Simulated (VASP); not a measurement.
# BaTiO3 with PBEsol: from relaxation to properties, part 7 of 9

How well does PBEsol reproduce what experiment finds for BaTiO3? The cell is relaxed first, and properties follow on it. The start is a cell from a database of measured crystal structures.

VASP 6.6.1, plane waves and PAW; the level of theory is named at each step.

So far, gap on the k-mesh (eV): step 2 (relaxing cell and atoms (PBEsol)) 1.76; step 5 (density of states (PBEsol)) 1.76; step 6 (vibrations at Γ (PBEsol)) 1.76; step 7 (response to an electric field (PBEsol)) 1.87. The relaxed cell has a = 3.968, c = 4.068 Å (conventional setting).

The database entry behind the starting cell differs from later determinations by our own check (c/a about 0.6 % short), so it need not match the best structure at ambient conditions.

### Step 8. Optical spectrum (PBEsol)

Level of this step: PBEsol; plane waves and PAW (Ba_sv, Ti_sv, O) (VASP).

LOPTICS sums transitions from filled to empty bands. The mesh is finer than in the run before. NBANDS is raised for it.

INCAR

```
SYSTEM = BaTiO3
PREC = Accurate
ENCUT = 520
EDIFF = 1E-06
NELM = 100
ISMEAR = 0
SIGMA = 0.05
LREAL = .FALSE.
ALGO = Normal
GGA = PS
NBANDS = 60
LORBIT = 11
LWAVE = .FALSE.
LCHARG = .FALSE.
KPAR = 4
LOPTICS = .TRUE.
NEDOS = 1500
CSHIFT = 0.1
```

POSCAR

```
BaTiO3
1.0
    3.9682067146      0.0000000000      0.0000000000
    0.0000000000      3.9682067146      0.0000000000
    0.0000000000      0.0000000000      4.0683841464
Ba Ti O
1 1 3
Direct
    0.0000000000      0.0000000000      0.9984746544
    0.5000000000      0.5000000000      0.4817189877
    0.5000000000      0.5000000000      0.0291996138
    0.5000000000      0.0000000000      0.5168033721
    0.0000000000      0.5000000000      0.5168033721
```

KPOINTS

```
Automatic mesh
0
Gamma
8 8 8
0 0 0
```

Potentials, in the order of the species: Ba_sv, Ti_sv and O (PBE family, release 64).

Started as:

```sh
mpirun -np 4 vasp_std
```

Output:

```text
[... set-up lines as in an earlier step ...]
 entering main loop
       N       E                     dE             d eps       ncg     rms          rms(c)
DAV:   1     0.352441554517E+03    0.35244E+03   -0.16872E+04  9008   0.722E+02
DAV:   2    -0.179477876809E+02   -0.37039E+03   -0.34067E+03  9552   0.231E+02
DAV:   3    -0.507510217284E+02   -0.32803E+02   -0.31679E+02 11684   0.671E+01
DAV:   4    -0.520486211674E+02   -0.12976E+01   -0.12896E+01 10828   0.115E+01
DAV:   5    -0.520708749784E+02   -0.22254E-01   -0.22249E-01 10620   0.137E+00    0.233E+01
DAV:   6    -0.426490005448E+02    0.94219E+01   -0.14231E+01 12228   0.309E+01    0.103E+01
DAV:   7    -0.421695360278E+02    0.47946E+00   -0.41160E+00 11052   0.994E+00    0.692E+00
DAV:   8    -0.421491020721E+02    0.20434E-01   -0.12260E+00 11104   0.650E+00    0.352E+00
DAV:   9    -0.420466759481E+02    0.10243E+00   -0.22504E-01 10844   0.235E+00    0.195E+00
DAV:  10    -0.420016759356E+02    0.45000E-01   -0.66671E-02 11380   0.152E+00    0.338E-01
DAV:  11    -0.420016429543E+02    0.32981E-04   -0.49573E-03 10140   0.276E-01    0.212E-01
DAV:  12    -0.420014667830E+02    0.17617E-03   -0.33291E-04 11656   0.796E-02    0.842E-02
DAV:  13    -0.420015216477E+02   -0.54865E-04   -0.77922E-05  9964   0.404E-02    0.503E-02
DAV:  14    -0.420014947295E+02    0.26918E-04   -0.79612E-05 10316   0.514E-02    0.908E-03
DAV:  15    -0.420014945296E+02    0.19992E-06   -0.26384E-06 10260   0.631E-03
   1 F= -.42001495E+02 E0= -.42001495E+02  d E =-.200935E-10
 optical routines
 imaginary and real dielectric function
 recalculating local potential from charge density
 direction            1
 direction            2
 direction            3
```

It took 69 s on 4 MPI ranks of Intel Xeon Platinum 8259CL at 2.50GHz (Skylake/Cascade Lake), shared host; peak memory 2.2 GiB; 4.5 min of CPU time.

From OUTCAR (step 8):

```text
   k-points           NKPTS =     75   k-points in BZ     NKDIM =     75   number of bands    NBANDS=     60

   NELECT =      40.0000    total number of electrons

 E-fermi :   4.0057

 k-point     1 :       0.0000    0.0000    0.0000
  band No.  band energies     occupation
    ...
     16       2.3398      2.00000
     17       2.5460      2.00000
     18       3.2642      2.00000
     19       3.3795      2.00000
     20       3.3795      2.00000
     21       5.5729      0.00000
     22       5.9758      0.00000
     23       5.9758      0.00000
     24       7.9526      0.00000
     25       8.0650      0.00000
    ...

  Total       -0.0244374     -0.0244374     -0.0134644      0.0000000      0.0000000      0.0000000
  in kB       -0.6111607     -0.6111607     -0.3367332      0.0000000      0.0000000      0.0000000
  external PRESSURE =      -0.5196849 kB  Pullay stress =       0.0000000 kB

 POSITION                                       TOTAL-FORCE (eV/Angst)
 -----------------------------------------------------------------------------------
      0.00000      0.00000      4.06218        -0.000000      0.000000     -0.003517
      1.98410      1.98410      1.95982        -0.000000     -0.000000      0.002928
      1.98410      1.98410      0.11880        -0.000000     -0.000000      0.004700
      1.98410      0.00000      2.10255        -0.000000      0.000000     -0.002056
      0.00000      1.98410      2.10255         0.000000      0.000000     -0.002056
 -----------------------------------------------------------------------------------
    total drift:                                0.000000      0.000000     -0.000264

  FREE ENERGIE OF THE ION-ELECTRON SYSTEM (eV)
  ---------------------------------------------------
  free  energy   TOTEN  =       -42.0014945296 eV

  energy  without entropy=      -42.0014945296  energy(sigma->0) =      -42.00149453

 plasma frequency squared (from intraband transitions) (eV^2)
  --------------------------------------------------------------------------------------
       0.000       0.000       0.000
       0.000       0.000       0.000
       0.000       0.000       0.000

[... 8 parts as in an earlier step ...]

[... 8 further parts left out ...]
```

These are independent-particle spectra without excitons or local fields, and fine structure depends on the mesh and on CSHIFT.

This step gave:

- bands: 60
- irreducible k-points: 75
- Fermi energy: 4.006 eV
- pressure: -0.05197 GPa
- valence top at k: 0.5, 0.5, 0.5
- gap on the k-mesh: 1.761 eV
- least direct gap on the k-mesh: 2.193 eV

The imaginary dielectric function has structure finer than the step of the table below, so its rows give means over 2 eV, whole bins alone (the curve runs from 0 to 25.0 eV). Peaks (eV: height): xx 4.2: 9.29, 7.5: 5.23, 8.9: 5.24, 18.4: 4.78; zz 4.2: 9.21, 6.5: 4.93, 7.3: 6.74, 8.3: 5.77, 9.0: 6.18, 18.3: 5.04.

Imaginary dielectric function against photon energy; means over each step:

| photon energy (eV) | xx | zz |
| --- | --- | --- |
| 2 | 0.956 | 0.243 |
| 4 | 6.21 | 5.44 |
| 6 | 3.40 | 4.26 |
| 8 | 4.69 | 5.13 |
| 10 | 4.10 | 4.11 |
| 12 | 1.92 | 1.94 |
| 14 | 0.982 | 0.949 |
| 16 | 2.10 | 1.82 |
| 18 | 3.74 | 3.89 |
| 20 | 2.39 | 2.37 |
| 22 | 1.08 | 1.06 |

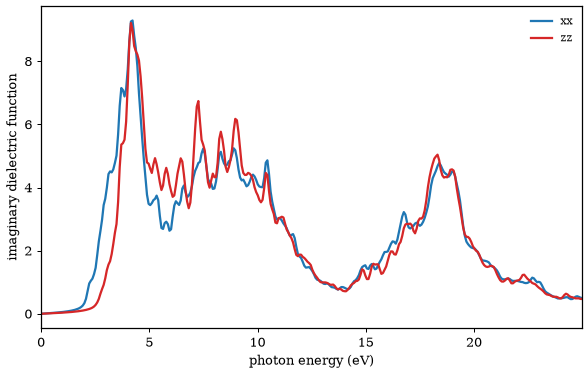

Imaginary dielectric function, plotted against photon energy.

The real dielectric function by photon energy:

| photon energy (eV) | xx | zz |
| --- | --- | --- |
| 0.0 | 6.62 | 6.19 |
| 2.5 | 9.20 | 7.83 |
| 5.0 | 2.12 | 3.20 |
| 7.5 | 2.80 | 1.98 |
| 10.0 | 0.607 | 0.0449 |
| 12.5 | -0.0303 | -0.212 |
| 15.0 | 1.84 | 1.62 |
| 17.5 | 1.79 | 2.24 |
| 20.0 | -1.23 | -1.40 |
| 22.5 | -0.384 | -0.610 |

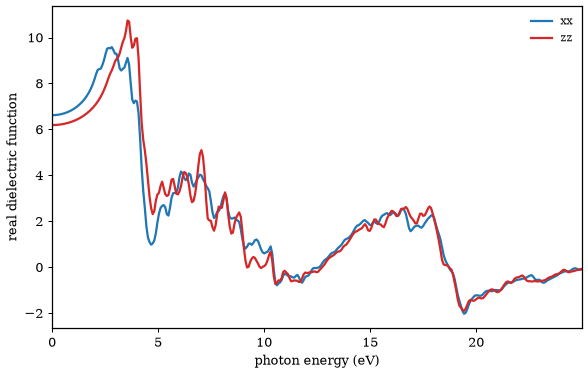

Real dielectric function against photon energy.

Its static limit, 6.47, stands beside 6.21 from the response with local fields; local fields, the finite band count and the meshes make the difference. The mean of ε2 over directions passes 5 % of its top at 2.15 eV, against a least direct gap of 2.19 eV on this mesh; what lies under the gap is the tail of the broadening by CSHIFT. The indirect gap (1.76 eV in the band run) doesn't show, since phonons are left out.

### Step 9. Band structure (PBEsol + SOC)

This step: PBEsol, spin-orbit coupling; plane waves and PAW (Ba_sv, Ti_sv, O) (VASP 6.6.1).

The mesh alone shows little of the dispersion and can miss band extrema, so KPOINTS_OPT adds a path through the symmetry points after the self-consistent cycle. Spin-orbit coupling needs spinors and the noncollinear program, where each band holds one electron.

INCAR

```
SYSTEM = BaTiO3
PREC = Accurate
ENCUT = 520
EDIFF = 1E-06
NELM = 100
ISMEAR = 0
SIGMA = 0.05
LREAL = .FALSE.
ALGO = Normal
GGA = PS
LNONCOLLINEAR = .TRUE.
MAGMOM = 0 0 0 0 0 0 0 0 0 0 0 0 0 0 0
NBANDS = 52
GGA_COMPAT = .FALSE.
LASPH = .TRUE.
LSORBIT = .TRUE.
LMAXMIX = 4
LORBIT = 11
LWAVE = .FALSE.
LCHARG = .FALSE.
KPAR = 4
```

POSCAR is that of step 8.

KPOINTS

```
Automatic mesh
0
Gamma
5 5 5
0 0 0
```

KPOINTS_OPT

```
Line mode
16
Line-mode
Reciprocal
  0.00000000   0.00000000   0.00000000 GAMMA
  0.00000000   0.50000000   0.00000000 X

  0.00000000   0.50000000   0.00000000 X
  0.50000000   0.50000000   0.00000000 M

  0.50000000   0.50000000   0.00000000 M
  0.00000000   0.00000000   0.00000000 GAMMA

  0.00000000   0.00000000   0.00000000 GAMMA
  0.00000000   0.00000000   0.50000000 Z

  0.00000000   0.00000000   0.50000000 Z
  0.00000000   0.50000000   0.50000000 R

  0.00000000   0.50000000   0.50000000 R
  0.50000000   0.50000000   0.50000000 A

  0.50000000   0.50000000   0.50000000 A
  0.00000000   0.00000000   0.50000000 Z

  0.00000000   0.50000000   0.00000000 X
  0.00000000   0.50000000   0.50000000 R

  0.50000000   0.50000000   0.00000000 M
  0.50000000   0.50000000   0.50000000 A
```

Started as:

```sh
mpirun -np 4 vasp_ncl
```

Output:

```text
[... set-up lines as in an earlier step ...]
 entering main loop
       N       E                     dE             d eps       ncg     rms          rms(c)
DAV:   1     0.496634134431E+03    0.49663E+03   -0.19856E+04  3120   0.167E+03
DAV:   2     0.258725518968E+02   -0.47076E+03   -0.43958E+03  3344   0.480E+02
DAV:   3    -0.475233716990E+02   -0.73396E+02   -0.71972E+02  4148   0.181E+02
DAV:   4    -0.520422027035E+02   -0.45188E+01   -0.45068E+01  4560   0.424E+01
DAV:   5    -0.522653745443E+02   -0.22317E+00   -0.22302E+00  4384   0.786E+00    0.239E+01
DAV:   6    -0.422402610392E+02    0.10025E+02   -0.51597E+01  4596   0.718E+01    0.994E+00
DAV:   7    -0.423711438768E+02   -0.13088E+00   -0.10088E+01  4376   0.250E+01    0.700E+00
DAV:   8    -0.421886979748E+02    0.18245E+00   -0.77357E-01  4380   0.919E+00    0.294E+00
DAV:   9    -0.422061349273E+02   -0.17437E-01   -0.23571E-01  4292   0.317E+00    0.104E+00
DAV:  10    -0.422024318349E+02    0.37031E-02   -0.70321E-02  4200   0.238E+00    0.486E-01
DAV:  11    -0.421999690543E+02    0.24628E-02   -0.47458E-03  4580   0.832E-01    0.108E-01
DAV:  12    -0.421998034878E+02    0.16557E-03   -0.15988E-03  3560   0.283E-01    0.451E-02
DAV:  13    -0.421997918156E+02    0.11672E-04   -0.12401E-04  4340   0.104E-01    0.269E-02
DAV:  14    -0.421997914427E+02    0.37295E-06   -0.42736E-05  4372   0.666E-02    0.161E-02
DAV:  15    -0.421997915265E+02   -0.83786E-07   -0.13681E-05  4888   0.381E-02    0.114E-02
DAV:  16    -0.421997905900E+02    0.93642E-06   -0.67959E-06  4384   0.291E-02
   1 F= -.42199791E+02 E0= -.42199791E+02  d E =-.455852E-26  mag=    -0.0000    -0.0000    -0.0000
 Start KPOINTS_OPT (optional k-point list driver)
k-point batch [1-30\144]
       N       E                     dE             ncg
DAV:   1     0.309421186846E+04   -0.17348E+05     3128
DAV:   2    -0.997160786572E+04   -0.13066E+05     3376
DAV:   3    -0.118984238958E+05   -0.19268E+04     4512
DAV:   4    -0.120518694819E+05   -0.15345E+03     4376
DAV:   5    -0.120601195954E+05   -0.82501E+01     4532
DAV:   6    -0.120602858518E+05   -0.16626E+00     4228
DAV:   7    -0.120602919833E+05   -0.61315E-02     4460
DAV:   8    -0.120602920616E+05   -0.78325E-04     4212
DAV:   9    -0.120602920641E+05   -0.25139E-05     2908
DAV:  10    -0.120602920643E+05   -0.21216E-06     2192
[...]
k-point batch [121-144\144]
       N       E                     dE             ncg
DAV:   1     0.816400579101E+04   -0.29680E+05     2496
DAV:   2    -0.233877330199E+04   -0.10503E+05     2692
DAV:   3    -0.394166523252E+04   -0.16029E+04     3760
DAV:   4    -0.406275471885E+04   -0.12109E+03     3404
DAV:   5    -0.406890729601E+04   -0.61526E+01     3656
DAV:   6    -0.406900233921E+04   -0.95043E-01     3284
DAV:   7    -0.406900530696E+04   -0.29677E-02     3664
DAV:   8    -0.406900536354E+04   -0.56582E-04     3304
DAV:   9    -0.406900536514E+04   -0.15976E-05     2404
DAV:  10    -0.406900536526E+04   -0.12020E-06     1768
```

The job ended after 3.9 min (4 MPI ranks; peak memory 1.9 GiB; 15 min of CPU time).

From OUTCAR (step 9):

```text
   k-points           NKPTS =     30   k-points in BZ     NKDIM =     30   number of bands    NBANDS=     52

   NELECT =      40.0000    total number of electrons

 E-fermi :   3.9846

 k-point     1 :       0.0000    0.0000    0.0000
  band No.  band energies     occupation
    ...
     36       3.2343      1.00000
     37       3.3766      1.00000
     38       3.3766      1.00000
     39       3.4238      1.00000
     40       3.4238      1.00000
     41       5.5724      0.00000
     42       5.5724      0.00000
     43       5.9638      0.00000
     44       5.9638      0.00000
     45       5.9890      0.00000
    ...

  Total       -0.0238319     -0.0238319     -0.0054399      0.0000000      0.0000000      0.0000000
  in kB       -0.5960163     -0.5960163     -0.1360466      0.0000000      0.0000000      0.0000000
  external PRESSURE =      -0.4426931 kB  Pullay stress =       0.0000000 kB

 POSITION                                       TOTAL-FORCE (eV/Angst)
 -----------------------------------------------------------------------------------
      0.00000      0.00000      4.06218         0.000000      0.000000     -0.005243
      1.98410      1.98410      1.95982        -0.000000     -0.000000     -0.009783
      1.98410      1.98410      0.11880        -0.000000      0.000000      0.008699
      1.98410      0.00000      2.10255        -0.000000      0.000000      0.003163
      0.00000      1.98410      2.10255        -0.000000     -0.000000      0.003163
 -----------------------------------------------------------------------------------
    total drift:                                0.000000      0.000000      0.000329

  FREE ENERGIE OF THE ION-ELECTRON SYSTEM (eV)
  ---------------------------------------------------
  free  energy   TOTEN  =       -42.1997905900 eV

  energy  without entropy=      -42.1997905900  energy(sigma->0) =      -42.19979059

 Spin-Orbit-Coupling matrix elements
 Ion:    1  E_soc:     -0.3865815
 Ion:    2  E_soc:     -0.0101362
 Ion:    3  E_soc:     -0.0002673
 Ion:    4  E_soc:     -0.0002622
 Ion:    5  E_soc:     -0.0002622

 magnetization (x)
# of ion       s       p       d       tot
------------------------------------------
    1        0.000   0.000  -0.000  -0.000
    2        0.000  -0.000   0.000  -0.000
    3        0.000  -0.000   0.000  -0.000
    4       -0.000  -0.000   0.000  -0.000
    5        0.000  -0.000   0.000  -0.000
--------------------------------------------------
tot         -0.000  -0.000  -0.000  -0.000

 magnetization (y)
# of ion       s       p       d       tot
------------------------------------------
    1        0.000   0.000   0.000   0.000
    2        0.000   0.000   0.000   0.000
    3        0.000   0.000   0.000   0.000
    4        0.000   0.000   0.000   0.000
    5        0.000   0.000   0.000   0.000
--------------------------------------------------
tot          0.000   0.000   0.000   0.000

 magnetization (z)
# of ion       s       p       d       tot
------------------------------------------
    1        0.000   0.000   0.000   0.000
    2        0.000   0.000   0.000   0.000
    3        0.000   0.000   0.000   0.000
    4        0.000   0.000   0.000   0.000
    5        0.000   0.000   0.000   0.000
--------------------------------------------------
tot          0.000   0.000   0.000   0.000

[... 6 parts as in an earlier step ...]

[... 10 further parts left out ...]
```

LASPH is switched on together with spin-orbit coupling, so the change from the scalar run holds both.

This step gave:

```
SCF cycles                        : 16
bands                             : 52
irreducible k-points              : 30
free energy (TOTEN)               : -42.20 eV
Fermi energy                      : 3.985 eV
pressure                          : -0.04427 GPa
least gap on mesh and path        : 1.761 eV
least direct gap on mesh and path : 2.148 eV
```

On-site spin-orbit energy by atom:

| atom | on-site spin-orbit energy (eV) |
| --- | --- |
| Ba1 | -0.387 |
| Ti2 | -0.010 |
| O3 | 0.000 |
| O4 | 0.000 |
| O5 | 0.000 |

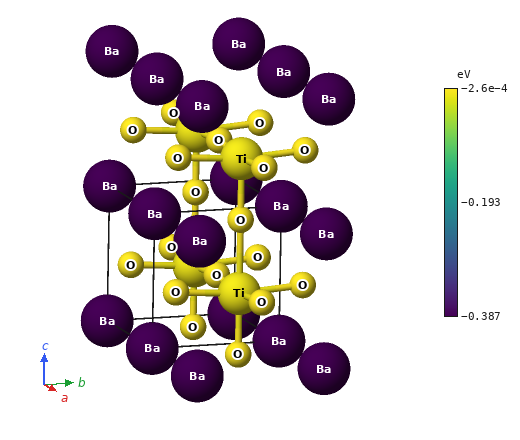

Atoms coloured by on-site spin-orbit energy. 2×1×2 cells are drawn. Some periodic images of atoms are drawn too.

The electronic bands at the labelled points (eV, zero at the valence-band top; v1 is the highest filled band, c1 the lowest empty one):

| point | v4 | v3 | v2 | v1 | c1 | c2 | c3 | c4 |
| --- | --- | --- | --- | --- | --- | --- | --- | --- |
| Γ | -0.43 | -0.43 | -0.39 | -0.39 | 1.76 | 1.76 | 2.15 | 2.15 |
| X | -1.24 | -1.24 | -1.05 | -1.05 | 2.29 | 2.29 | 3.55 | 3.55 |
| M | -0.97 | -0.97 | -0.08 | -0.08 | 3.64 | 3.64 | 3.66 | 3.66 |
| Γ | -0.43 | -0.43 | -0.39 | -0.39 | 1.76 | 1.76 | 2.15 | 2.15 |
| Z | -0.75 | -0.75 | -0.72 | -0.72 | 1.92 | 1.92 | 3.55 | 3.55 |
| R | -0.93 | -0.93 | -0.33 | -0.33 | 3.57 | 3.57 | 3.59 | 3.59 |
| A | -0.24 | -0.24 | 0.00 | 0.00 | 4.19 | 4.19 | 4.19 | 4.19 |
| Z | -0.75 | -0.75 | -0.72 | -0.72 | 1.92 | 1.92 | 3.55 | 3.55 |
| jump to X | -1.24 | -1.24 | -1.05 | -1.05 | 2.29 | 2.29 | 3.55 | 3.55 |
| R | -0.93 | -0.93 | -0.33 | -0.33 | 3.57 | 3.57 | 3.59 | 3.59 |
| jump to M | -0.97 | -0.97 | -0.08 | -0.08 | 3.64 | 3.64 | 3.66 | 3.66 |
| A | -0.24 | -0.24 | 0.00 | 0.00 | 4.19 | 4.19 | 4.19 | 4.19 |

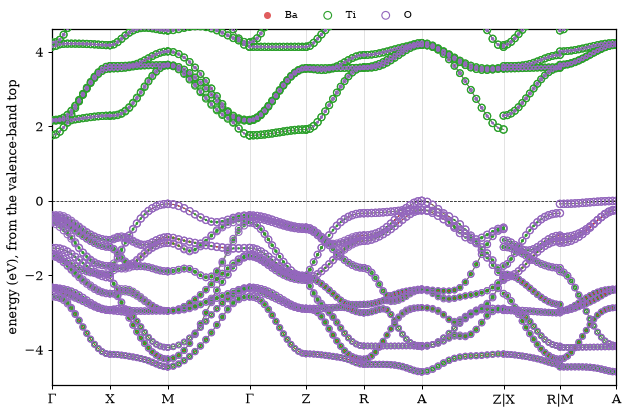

Electronic bands along the path; dots are coloured as in the legend, and their area grows with the weight.

The gap moves by +0.00 eV against PBEsol, which ran on another mesh.

(Continued in part 8 of 9.)

[Lines on the potential files, build, host, timing and source positions are cut from VASP's logs without a mark.]

[Logs are printed without paths, hosts, clocks, repeated set-up lines and the standing remarks that a program may print on its own settings, such as how far it seeks lower states.]

[Hosts, paths, dates, database ids (printed as entryN), source tags and the programs' standing remarks are cut or masked in the printed files.]

[A measured line is paired with the nearest computed mode of its activity, which favours agreement.]

[In band tables of VASP the shares of atoms and orbitals are scaled to a sum of 1 inside the atoms' spheres.]
